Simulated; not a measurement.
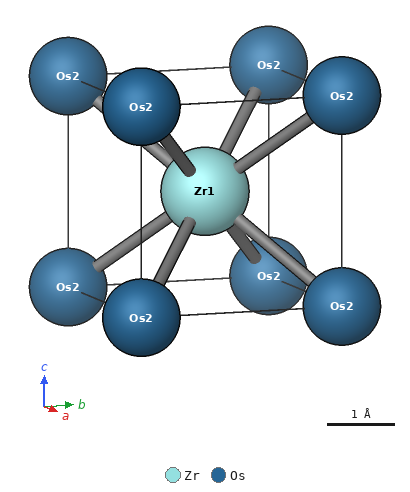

**Figure 1.** The structure as given in the input (ball-and-stick view of the cell of the calculation, seen slightly off an axis; atoms are numbered from 1 in the order of the input). An atom can appear more than once, as a periodic image. Near neighbours in the periodic cell (some may lie outside the picture): Zr has 8 Os at 2.79 Å; Os has 8 Zr at 2.79 Å.

# Run report: ZrOs, geometry relaxation (part 1 of 2)

The run: geometry relaxation of ZrOs (2 atoms in the cell). Method and program: DFT LDA, scalar-relativistic, plane waves, PAW, no spin polarisation.

The structure derives from an entry of the Crystallography Open Database. It belongs to a series of runs on one base structure; here: relaxed at 6 GPa. Figures and captions count atoms from 1; the log counts them from 0 in places.

Input file:
```yaml
crystal:
  lattice:
    - [3.2170685522, 0.0, 0.0]
    - [0.0, 3.2170685522, 0.0]
    - [0.0, 0.0, 3.2170685522]
  atoms:
    - { symbol: Zr, position: [0.5, 0.5, 0.5] }
    - { symbol: Os, position: [0.0, 0.0, 0.0] }
basis:
  ecutwfc: 420
kpoints:
  mp_grid: { grid: [14, 14, 14] }
hamiltonian:
  xc: lda
scf:
  occupations: { method: fermi_dirac, width: 0.15 }
output:
  forces: true
  stress: true
  eigenvalues: true
relax:
  adjacent_minimum: "off"
  f_tol: 0.001
  max_steps: 60
  cell: { stress_tol: 0.02, p_target: 6.0 }
```

Launch command:
```bash
dft run input.yaml --threads 1 --pin off --max-ram 3072MiB --backend cpu --events-out ev --progress --plain --runs-dir out
```

Output:
```
Engine: dft, aarch64-unknown-linux-gnu
Pseudopotentials: kind: paw
Pseudopotential: Zr, paw, valence charge 12, recommended cutoff 420 eV (normal), Zr.paw
Pseudopotential: Os, paw, valence charge 16, recommended cutoff 420 eV (normal), Os.paw
Functional definition: SPW92
  exchange = slater_x
  correlation = pw_c
Crystal: 2 atoms, lattice volume = 33.295 Å³
Basis set: ecut = 420 eV, 619 PW (Γ)
Bands: 18, of which v1, the nominal top of the filled ones, is band 14 counted from 1 (13 counted from 0)
Symmetry: 48 space group operations
Space group: Pm-3m (ITA 221), of the structure as read, at distance tolerance 3.2e-5 Å
k-points: 120 of 2744
Non-local potential: Zr, projectors of the file, l = 0: 3, l = 1: 2, l = 2: 2, l = 3: 2
Non-local potential: Os, projectors of the file, l = 0: 3, l = 1: 2, l = 2: 2, l = 3: 1
PAW form: soft (Blöchl's): semilocal exchange-correlation on the pseudo side does not see the compensation charge
PAW frozen core: Zr, regenerated for the run's functional, and the local potential with it (the file was generated under x = pbe(κ = 0.804, μ = 0.2195149727645171), c = pbe(β = 0.06672455060314922))
PAW frozen core: Os, regenerated for the run's functional, and the local potential with it (the file was generated under x = pbe(κ = 0.804, μ = 0.2195149727645171), c = pbe(β = 0.06672455060314922))
PAW one-centre angular grid: Zr, 590 points (default); XC on 64 Gauss nodes
PAW one-centre angular grid: Os, 590 points (default); XC on 64 Gauss nodes
Initial density: superposition of atomic densities (neutral atoms: chi_scale 0, normalization atom), corrected by the library's trained network
Initial wavefunctions: pseudopotential atomic-orbital guess
Functional: x = slater, c = lda
SCF iter   1: F=—  HF=-15197.049337 eV  |F-HF|=—  |Δ(HF+E_count)|=         —  Δρ=7.77e-3  dr2=1.88e-2  ethr=1.77e-3  ⟨swp⟩=4.8  Hψ=19305  notcnv=0  defer=6
automatic band count: the SCF goes on with 22 bands, as 18 were too few: the levels above may hold too much charge
preconditioner: auto → none  [metal: Δε(μ)=0.063 eV  Ē_g=16.650 eV  σ=0.150 eV  W_gap=0.10  n_scr=6 (ndim 8)  ℏωp=27.3 eV  f_vac=0.000  D(μ)=0.47/eV (n_scr^D=0)  sad-step TF]
SCF iter   2: F=—  HF=-15197.048284 eV  |F-HF|=—  |Δ(HF+E_count)|=   1.05e-3  Δρ=4.85e-3  dr2=9.17e-3  ethr=6.73e-5  ⟨swp⟩=1.0  Hψ=3600  notcnv=0  defer=6
SCF iter   3: F=—  HF=-15197.046942 eV  |F-HF|=—  |Δ(HF+E_count)|=   1.34e-3  Δρ=5.86e-4  dr2=1.45e-4  ethr=3.27e-5  ⟨swp⟩=1.1  Hψ=2587  notcnv=0  defer=6
SCF iter   4: F=—  HF=-15197.046922 eV  |F-HF|=—  |Δ(HF+E_count)|=   2.01e-5  Δρ=7.89e-5  dr2=1.65e-6  ethr=5.18e-7  ⟨swp⟩=1.7  Hψ=2701  notcnv=0  defer=6
SCF iter   5: F=—  HF=-15197.046922 eV  |F-HF|=—  |Δ(HF+E_count)|=   1.26e-7  Δρ=1.36e-5  dr2=4.45e-8  ethr=5.89e-9  ⟨swp⟩=2.2  Hψ=4062  notcnv=0  defer=6
SCF iter   6: F=-15197.046922 eV  HF=-15197.046922 eV  |F-HF|=2.00e-11  |Δ(HF+E_count)|=   5.64e-9  Δρ=9.49e-7  dr2=9.01e-11  ethr=1.59e-10  ⟨swp⟩=3.9  Hψ=8731  notcnv=0
SCF 1 converged in 6 iterations: F = -15197.046922 eV  dr2 = 9.01e-11
  greatest PAW one-centre occupation: 1.000 electrons in one spin orbital (limit 2), on the Os atom at site 1 (counted from 0), in its partial waves of l = 0
relax step   1: F+E_penalty+E_count = -15197.04692230 eV  Δ(F+E_penalty+E_count) = +0.000e0 eV  max|allowed force component| = 1.742e-29 eV/Å  Δτ_max = 0.0000 Å  P = +2.001 GPa  Ω = 33.295 Å³  (6 SCF iters, dr2 threshold 1.00e-7 eV, accepted)
Crystal: 2 atoms, lattice volume = 31.283 Å³
Bands: 22, of which v1, the nominal top of the filled ones, is band 14 counted from 1 (13 counted from 0)
Initial density: handed on by an earlier stage of this run
Initial wavefunctions: those handed on with the density
iter 1 solved again at ethr=9.96e-5 eV; its pass at ethr=3.10e-3 eV (dr2=2.79e-2 eV) is discarded
SCF iter   1: F=—  HF=-15196.923717 eV  |F-HF|=—  |Δ(HF+E_count)|=         —  Δρ=6.98e-3  dr2=2.79e-2  ethr=9.96e-5  ⟨swp⟩=1.1  Hψ=15441  notcnv=0
preconditioner: auto → none  [metal: Δε(μ)=0.018 eV  Ē_g=17.118 eV  σ=0.150 eV  W_gap=0.03  n_scr=6 (ndim 8)  ℏωp=28.2 eV  f_vac=0.000  D(μ)=0.50/eV (n_scr^D=0)]
SCF iter   2: F=—  HF=-15196.920352 eV  |F-HF|=—  |Δ(HF+E_count)|=   3.36e-3  Δρ=3.13e-3  dr2=5.62e-3  ethr=9.96e-5  ⟨swp⟩=1.0  Hψ=2640  notcnv=0
SCF iter   3: F=—  HF=-15196.919425 eV  |F-HF|=—  |Δ(HF+E_count)|=   9.27e-4  Δρ=4.47e-4  dr2=8.07e-5  ethr=2.01e-5  ⟨swp⟩=1.0  Hψ=2649  notcnv=0
SCF iter   4: F=—  HF=-15196.919409 eV  |F-HF|=—  |Δ(HF+E_count)|=   1.63e-5  Δρ=7.40e-5  dr2=1.28e-6  ethr=2.88e-7  ⟨swp⟩=1.2  Hψ=2725  notcnv=0
iter 5 did not close the SCF: its close was put off for the readings that it lacked (scf_convergence_deferred on its scf_iter line)
SCF iter   5: F=-15196.919409 eV  HF=-15196.919409 eV  |F-HF|=3.68e-8  |Δ(HF+E_count)|=   1.97e-7  Δρ=1.44e-5  dr2=5.45e-8  ethr=4.59e-9  ⟨swp⟩=2.1  Hψ=3745  notcnv=0
SCF iter   6: F=-15196.919409 eV  HF=-15196.919409 eV  |F-HF|=4.55e-11  |Δ(HF+E_count)|=   6.15e-9  Δρ=1.62e-6  dr2=2.80e-10  ethr=1.95e-10  ⟨swp⟩=2.2  Hψ=7984  notcnv=0
SCF 2 converged in 6 iterations: F = -15196.919409 eV  dr2 = 2.80e-10
relax step   2: F+E_penalty+E_count = -15196.91940874 eV  Δ(F+E_penalty+E_count) = +1.275e-1 eV  max|allowed force component| = 1.676e-30 eV/Å  Δτ_max = 0.0000 Å  P = +19.288 GPa  Ω = 31.283 Å³  energy of the carried Pulay correction = +5.920e-4 eV  (6 SCF iters, dr2 threshold 2.00e-7 eV, rejected (line search))
Crystal: 2 atoms, lattice volume = 32.807 Å³
iter 1 solved again at ethr=6.68e-5 eV; its pass at ethr=3.10e-3 eV (dr2=1.87e-2 eV) is discarded
SCF iter   1: F=—  HF=-15197.038191 eV  |F-HF|=—  |Δ(HF+E_count)|=         —  Δρ=5.51e-3  dr2=1.89e-2  ethr=6.68e-5  ⟨swp⟩=1.0  Hψ=14089  notcnv=0
preconditioner: auto → none  [metal: Δε(μ)=0.030 eV  Ē_g=16.750 eV  σ=0.150 eV  W_gap=0.05  n_scr=6 (ndim 8)  ℏωp=27.5 eV  f_vac=0.000  D(μ)=0.46/eV (n_scr^D=0)]
SCF iter   2: F=—  HF=-15197.035982 eV  |F-HF|=—  |Δ(HF+E_count)|=   2.21e-3  Δρ=2.47e-3  dr2=3.80e-3  ethr=6.68e-5  ⟨swp⟩=1.0  Hψ=2640  notcnv=0
SCF iter   3: F=—  HF=-15197.035385 eV  |F-HF|=—  |Δ(HF+E_count)|=   5.97e-4  Δρ=3.21e-4  dr2=4.06e-5  ethr=1.36e-5  ⟨swp⟩=1.0  Hψ=2651  notcnv=0
SCF iter   4: F=—  HF=-15197.035377 eV  |F-HF|=—  |Δ(HF+E_count)|=   7.13e-6  Δρ=5.09e-5  dr2=5.33e-7  ethr=1.45e-7  ⟨swp⟩=1.6  Hψ=2940  notcnv=0
SCF iter   5: F=—  HF=-15197.035377 eV  |F-HF|=—  |Δ(HF+E_count)|=   7.90e-7  Δρ=7.94e-6  dr2=1.29e-8  ethr=1.90e-9  ⟨swp⟩=2.1  Hψ=3918  notcnv=0
SCF iter   6: F=—  HF=-15197.035377 eV  |F-HF|=—  |Δ(HF+E_count)|=  6.55e-11  Δρ=8.59e-7  dr2=1.44e-10  ethr=4.62e-11  ⟨swp⟩=1.6  Hψ=3050  notcnv=0
SCF iter   7: F=-15197.035377 eV  HF=-15197.035377 eV  |F-HF|=0.00e0  |Δ(HF+E_count)|=  1.46e-11  Δρ=4.70e-8  dr2=2.03e-13  ethr=1.00e-12  ⟨swp⟩=4.3  Hψ=10262  notcnv=0
SCF 3 converged in 7 iterations: F = -15197.035377 eV  dr2 = 2.03e-13
relax step   3: F+E_penalty+E_count = -15197.03537659 eV  Δ(F+E_penalty+E_count) = +1.155e-2 eV  max|allowed force component| = 2.958e-30 eV/Å  Δτ_max = 0.0000 Å  P = +5.715 GPa  Ω = 32.807 Å³  energy of the carried Pulay correction = +1.403e-4 eV  (7 SCF iters, accepted)
Crystal: 2 atoms, lattice volume = 32.770 Å³
iter 1 solved again at ethr=3.54e-8 eV; its pass at ethr=3.10e-3 eV (dr2=9.92e-6 eV) is discarded
SCF iter   1: F=—  HF=-15197.034042 eV  |F-HF|=—  |Δ(HF+E_count)|=         —  Δρ=1.32e-4  dr2=1.08e-5  ethr=3.54e-8  ⟨swp⟩=2.4  Hψ=11452  notcnv=0
preconditioner: auto → none  [metal: Δε(μ)=0.053 eV  Ē_g=16.755 eV  σ=0.150 eV  W_gap=0.09  n_scr=6 (ndim 8)  ℏωp=27.5 eV  f_vac=0.000  D(μ)=0.47/eV (n_scr^D=0)]
SCF iter   2: F=—  HF=-15197.034040 eV  |F-HF|=—  |Δ(HF+E_count)|=   1.25e-6  Δρ=5.90e-5  dr2=2.17e-6  ethr=3.54e-8  ⟨swp⟩=1.0  Hψ=2640  notcnv=0
iter 3 did not close the SCF: its close was put off for the readings that it lacked (scf_convergence_deferred on its scf_iter line)
SCF iter   3: F=-15197.034040 eV  HF=-15197.034040 eV  |F-HF|=1.95e-8  |Δ(HF+E_count)|=   3.39e-7  Δρ=7.67e-6  dr2=2.44e-8  ethr=7.74e-9  ⟨swp⟩=1.0  Hψ=2649  notcnv=0
iter 4 did not close the SCF: its close was put off for the readings that it lacked (scf_convergence_deferred on its scf_iter line)
SCF iter   4: F=-15197.034040 eV  HF=-15197.034040 eV  |F-HF|=7.28e-11  |Δ(HF+E_count)|=   3.75e-9  Δρ=1.18e-6  dr2=2.86e-10  ethr=8.70e-11  ⟨swp⟩=1.4  Hψ=2739  notcnv=0
iter 5 did not close the SCF: its close was put off for the readings that it lacked (scf_convergence_deferred on its scf_iter line)
SCF iter   5: F=-15197.034040 eV  HF=-15197.034040 eV  |F-HF|=3.64e-12  |Δ(HF+E_count)|=  1.09e-11  Δρ=1.90e-7  dr2=8.37e-12  ethr=1.02e-12  ⟨swp⟩=2.0  Hψ=4051  notcnv=0
SCF iter   6: F=-15197.034040 eV  HF=-15197.034040 eV  |F-HF|=1.27e-11  |Δ(HF+E_count)|=  7.28e-12  Δρ=2.04e-8  dr2=7.33e-14  ethr=1.00e-12  ⟨swp⟩=1.0  Hψ=5760  notcnv=0
SCF 4 converged in 6 iterations: F = -15197.034040 eV  dr2 = 7.33e-14
relax step   4: F+E_penalty+E_count = -15197.03404000 eV  Δ(F+E_penalty+E_count) = +1.337e-3 eV  max|allowed force component| = 4.799e-30 eV/Å  Δτ_max = 0.0000 Å  P = +6.007 GPa  Ω = 32.770 Å³  energy of the carried Pulay correction = +1.510e-4 eV  (6 SCF iters, dr2 threshold 2.00e-7 eV, accepted)
Initial wavefunctions: pseudopotential atomic-orbital guess (no wavefunctions were taken with the density)
iter 1 solved again at ethr=3.43e-9 eV; its pass at ethr=3.10e-3 eV (dr2=9.60e-7 eV) is discarded
SCF iter   1: F=—  HF=-15197.033887 eV  |F-HF|=—  |Δ(HF+E_count)|=         —  Δρ=2.54e-5  dr2=2.81e-8  ethr=3.43e-9  ⟨swp⟩=3.2  Hψ=18089  notcnv=0
SCF iter   2: F=—  HF=-15197.033887 eV  |F-HF|=—  |Δ(HF+E_count)|=   2.97e-9  Δρ=1.23e-5  dr2=5.94e-9  ethr=1.00e-10  ⟨swp⟩=2.0  Hψ=3776  notcnv=0
SCF iter   3: F=—  HF=-15197.033887 eV  |F-HF|=—  |Δ(HF+E_count)|=   1.50e-9  Δρ=6.42e-7  dr2=4.73e-11  ethr=2.12e-11  ⟨swp⟩=2.0  Hψ=2760  notcnv=0
iter 4 did not close the SCF: its close was put off for the readings that it lacked (scf_convergence_deferred on its scf_iter line)
SCF iter   4: F=-15197.033887 eV  HF=-15197.033887 eV  |F-HF|=3.64e-12  |Δ(HF+E_count)|=  1.09e-11  Δρ=1.33e-7  dr2=2.16e-12  ethr=1.00e-12  ⟨swp⟩=1.0  Hψ=2641  notcnv=0
iter 5 did not close the SCF: its close was put off for the readings that it lacked (scf_convergence_deferred on its scf_iter line)
SCF iter   5: F=-15197.033887 eV  HF=-15197.033887 eV  |F-HF|=5.46e-12  |Δ(HF+E_count)|=  3.64e-12  Δρ=2.50e-8  dr2=1.69e-13  ethr=1.00e-12  ⟨swp⟩=1.0  Hψ=2640  notcnv=0
iter 6 did not close the SCF: its close was put off for the readings that it lacked (scf_convergence_deferred on its scf_iter line)
SCF iter   6: F=-15197.033887 eV  HF=-15197.033887 eV  |F-HF|=1.82e-12  |Δ(HF+E_count)|=  7.28e-12  Δρ=2.62e-9  dr2=2.00e-15  ethr=1.00e-12  ⟨swp⟩=1.0  Hψ=2640  notcnv=0
iter 7 did not close the SCF: its close was put off for the readings that it lacked (scf_convergence_deferred on its scf_iter line)
SCF iter   7: F=-15197.033887 eV  HF=-15197.033887 eV  |F-HF|=1.82e-12  |Δ(HF+E_count)|=  1.09e-11  Δρ=1.17e-9  dr2=2.76e-16  ethr=1.00e-12  ⟨swp⟩=1.0  Hψ=2640  notcnv=0
SCF iter   8: F=-15197.033887 eV  HF=-15197.033887 eV  |F-HF|=3.64e-12  |Δ(HF+E_count)|=  1.09e-11  Δρ=1.18e-10  dr2=7.92e-19  ethr=1.00e-12  ⟨swp⟩=2.0  Hψ=7038  notcnv=0
SCF 5 converged in 8 iterations: F = -15197.033887 eV  dr2 = 7.92e-19
relax step   5: F+E_penalty+E_count = -15197.03388747 eV  Δ(F+E_penalty+E_count) = +1.525e-4 eV  max|allowed force component| = 3.451e-30 eV/Å  Δτ_max = 0.0000 Å  P = +6.008 GPa  Ω = 32.770 Å³  stress off target by 7.68e-3 GPa  SCF on the basis re-selected at this cell (its energy is not comparable with the rows above)  (8 SCF iters)
```

The LDA cell relaxation behind this (2 atoms in its input) took 25 s on one thread of Arm Neoverse V1, with a peak memory of 0.37 GiB. The host was shared with other jobs. The program was a development build.
